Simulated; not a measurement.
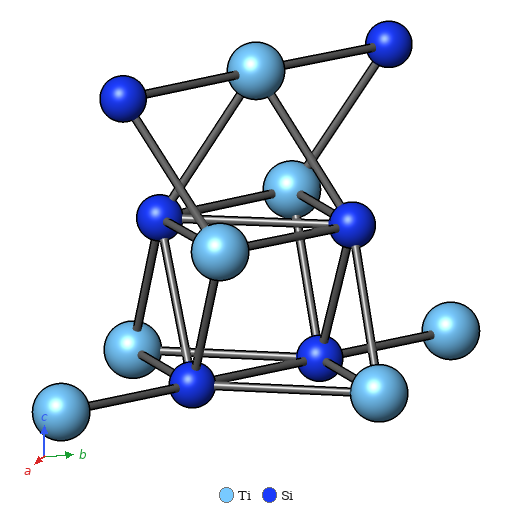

System: Pt on a slab of content TiSi₂. The picture shows the clean slab (repeated in the plane, vacuum cut away).

The given structure:
```xyz
9
Lattice="4.7036 0.0000 0.0000 -2.3207 4.0912 0.0000 0.0000 0.0000 21.2307" Properties=species:S:1:pos:R:3 pbc="T T T"
Ti    0.0000    0.0000    8.4999
Si    0.0433    2.7143    8.4999
Si    2.3396    1.3769    8.4999
Ti   -1.1603    2.0456   10.6714
Si    1.1585    3.4316   10.6604
Si    1.2244    0.6596   10.6604
Ti    1.1914    2.0456   12.8310
Si    3.5560    0.6443   12.8199
Si   -1.1731    3.4469   12.8199
```

One of the inputs:
```
crystal:
  lattice:
    - [4.7035829146, 0.0, 0.0]
    - [-2.3206826688, 4.091225267, 0.0]
    - [0.0, 0.0, 23.2307305588]
  atoms:
    - { symbol: Ti, position: [0.0, 0.0, 0.3658946488] }
    - { symbol: Si, position: [0.3365450034, 0.6634549966, 0.3658946488] }
    - { symbol: Si, position: [0.6634549966, 0.3365450034, 0.3658946488] }
    - { symbol: Ti, position: [0.0, 0.5, 0.4593700652] }
    - { symbol: Si, position: [0.6601472108, 0.8387745703, 0.4588897013] }
    - { symbol: Si, position: [0.3398527892, 0.1612254297, 0.4588897013] }
    - { symbol: Ti, position: [0.5, 0.5, 0.5523307514] }
    - { symbol: Si, position: [0.8337166817, 0.1574882971, 0.551849631] }
    - { symbol: Si, position: [0.1662833183, 0.8425117029, 0.551849631] }
    - { symbol: Pt, position: [0.5, 0.1666666667, 0.6608077532] }
basis:
  ecutwfc: 420
kpoints:
  mp_grid: { grid: [7, 7, 1] }
hamiltonian:
  xc: pbe
  dispersion: d3bj
scf:
  occupations: { method: gaussian, width: 0.1 }
output:
  forces: true
  eigenvalues: true
  write_density: true
  write_potential: true
  elf: true
  volumetric_format: npy
relax:
  adjacent_minimum: "off"
  f_tol: 0.03
  max_steps: 70
  constraints: [{ sites: [0, 1, 2] }]
efield:
  axis: 3
  dipole_correction: true
  ramp_width: 0.04
```

Launched with:
```bash
dft run input.yaml --threads 1 --pin off --max-ram 2560MiB --backend cpu --events-out ev --progress --plain --runs-dir out
```

How it was computed, with an electronic-structure code: adsorption at several starting sites on a slab cut from the named crystal, one adsorbate a surface cell, the lower planes held, the adsorption energy counts from the clean slab and the free, spin-polarised adsorbate, negative where bound, plane waves with PAW datasets, Γ-centred k mesh. Level: PBE with D3(BJ), no spin polarisation.

crystal formula TiSi2; crystal space group number 70; Miller index h 0; Miller index k 0; Miller index l 1; top plane TiSi2; bottom plane TiSi2; planes 3; surface cell (1, 1); slab thickness as cut 4.23 Å; vacuum 17 Å; surface area 19.24 Å²; wave cutoff 420 eV; k mesh 7×7×1; occupations Gaussian; smearing width 0.1 eV; boundary dipole corrected; adsorbate Pt.

Sites are named by a rule of distances and placed in fractions of the cell vectors a and b; the slab's top layers relax too; key: 1 = top site at (0.50, 0.50); 2 = hollow site at (0.50, 0.17); 3 = bridge site at (0.67, 0.33).

What does the calculation give for the adsorption energy of each starting site?

The adsorbate slid sideways from no. 2 (by 0.8 Å) and no. 3 (by 1.1 Å). Among these starts the lowest is no. 3, at −6.690 eV; the next, no. 2, is 0.125 eV higher. In rising order: no. 3 (−6.690), no. 2 (−6.565), no. 1 (−4.512), in eV. The height over highest slab atom, in Å, is 2.183 for no. 1, 1.593 for no. 2 and 1.723 for no. 3. The lateral move, in Å, is 0.00 for no. 1, 0.78 for no. 2 and 1.09 for no. 3.

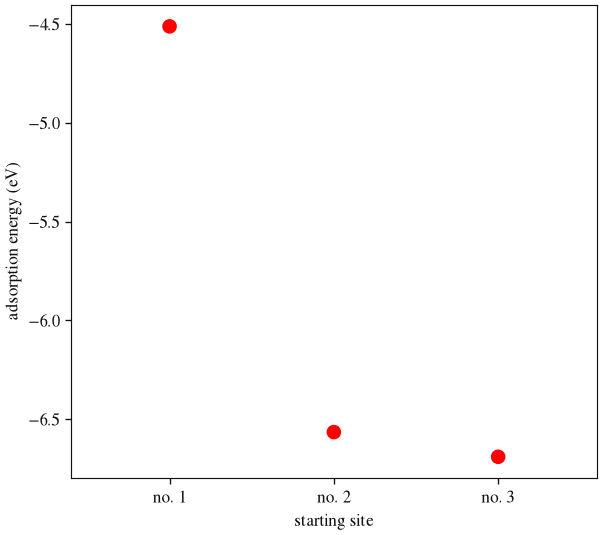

Limits of the calculation: xc potential rough in thin density.

Time and hardware: 4 timed runs behind this (PBE+D3(BJ) relaxation; inputs of 9 to 10 atoms) needed 7 to 13 min of wall time each, on one thread of Intel Xeon Platinum 8488C (Sapphire Rapids) or Intel Xeon at 2.5 GHz (Skylake/Cascade Lake). The hosts were shared, so the times are rough. The program was a development build.
